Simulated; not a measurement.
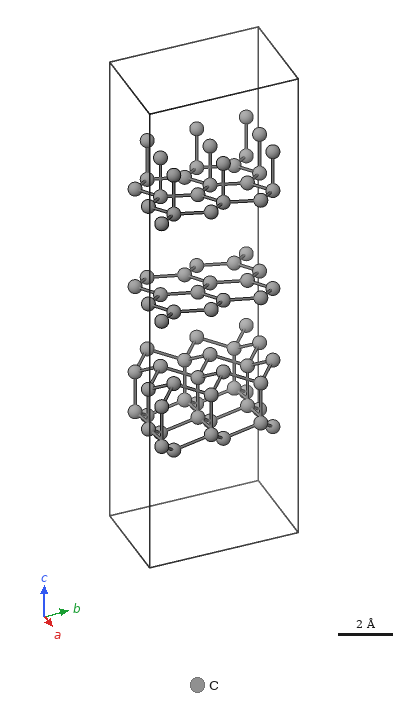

*The input geometry (ball-and-stick view of the 3 × 3 repeat of the cell, with the vacuum cut short, seen slightly off an axis). An atom can appear more than once, as a periodic image.*

Near neighbours in the periodic cell (some may lie outside the picture): C has 3 C at 1.44 to 1.53 Å; C has 4 C at 1.44 to 1.56 Å; C has 1 C at 1.52 Å.

**Run report: C, geometry relaxation (part 1 of 4)**

C (slab, 9 atoms in the cell), computed with DFT PBEsol, scalar-relativistic, plane waves, PAW, spin-polarised.

The structure derives from an entry of the Crystallography Open Database. The input holds or restrains some coordinates. Forces given for the steps count only the free coordinates. It belongs to a series of runs on one base structure; here: C put at a top C site.

**The input**
```yaml
crystal:
  lattice:
    - [2.4988149646, 0.0, 0.0]
    - [-1.2494074823, 2.1640372387, 0.0]
    - [0.0, 0.0, 25.7638682892]
  atoms:
    - { symbol: C, position: [0.3333333333, 0.6666666667, 0.3299194013] }
    - { symbol: C, position: [0.6666666667, 0.3333333333, 0.3502041955] }
    - { symbol: C, position: [0.6666666667, 0.3333333333, 0.4106688375] }
    - { symbol: C, position: [0.3333333333, 0.6666666667, 0.4309536318] }
    - { symbol: C, position: [0.3333333333, 0.6666666667, 0.5397855149] }
    - { symbol: C, position: [0.6666666667, 0.3333333333, 0.5403707326] }
    - { symbol: C, position: [0.6666666667, 0.3333333333, 0.6885538562] }
    - { symbol: C, position: [0.3333333333, 0.6666666667, 0.6885569304] }
    - { symbol: C, position: [0.3333333333, 0.6666666667, 0.7475542822], spin: 2.0 }
basis:
  ecutwfc: 420
kpoints:
  mp_grid: { grid: [12, 12, 1] }
hamiltonian:
  xc: pbesol
scf:
  occupations: { method: gaussian, width: 0.05 }
output:
  forces: true
  eigenvalues: true
  populations: true
  write_density: true
  write_potential: true
  elf: true
  volumetric_format: npy
magnetization:
  spin_polarized: true
relax:
  adjacent_minimum: "off"
  f_tol: 0.03
  max_steps: 70
  constraints: [{ sites: [0, 1, 2, 3] }]
efield:
  axis: 3
  dipole_correction: true
  ramp_width: 0.04
```

Command:
```bash
dft run input.yaml --threads 2 --pin off --max-ram 5120MiB --backend cpu --events-out ev --progress --plain --runs-dir out
```

**What the program printed**
```
Engine: dft, x86_64-unknown-linux-gnu
Pseudopotentials: kind: paw
Pseudopotential: C, paw, valence charge 4, recommended cutoff 420 eV (normal), C.paw
Functional definition: PBEsol
  exchange = pbesol_x
  correlation = pbesol_c
Crystal: 9 atoms, lattice volume = 139.319 Å³
Basis set: ecut = 420 eV, 2697 PW (Γ), exchange–correlation on 36×36×360 points (8 copies of the dense FFT grid, shifted against one another)
Bands: 28, of which v1, the nominal top of the filled ones, is band 18 counted from 1 (17 counted from 0)
Symmetry: 6 space group operations
k-points: 19 of 144 (time reversal used)
Non-local potential: C, projectors of the file, l = 0: 2, l = 1: 2, l = 2: 1
PAW form: soft (Blöchl's): semilocal exchange-correlation on the pseudo side does not see the compensation charge
PAW frozen core: C, regenerated for the run's functional, and the local potential with it (the file was generated under x = pbe(κ = 0.804, μ = 0.2195149727645171), c = pbe(β = 0.06672455060314922))
PAW one-centre angular grid: C, 110 points (default); XC on 64 Gauss nodes
Initial density: superposition of atomic densities (neutral atoms: chi_scale 0, normalization atom)
Starting moments: Σ|m| = 2 μB on 1 of 9 sites
Initial wavefunctions: pseudopotential atomic-orbital guess
Functional: x = pbesol(κ = 0.804, μ = 0.12345679012345678), c = pbesol(β = 0.046)
```

Timing: the PBEsol relaxation behind this (9 atoms in its input) needed 5.6 min of wall time on 2 threads of AMD EPYC (Zen 3), with a peak memory of 0.6 GiB. The host was shared with other jobs. The program was a development build.
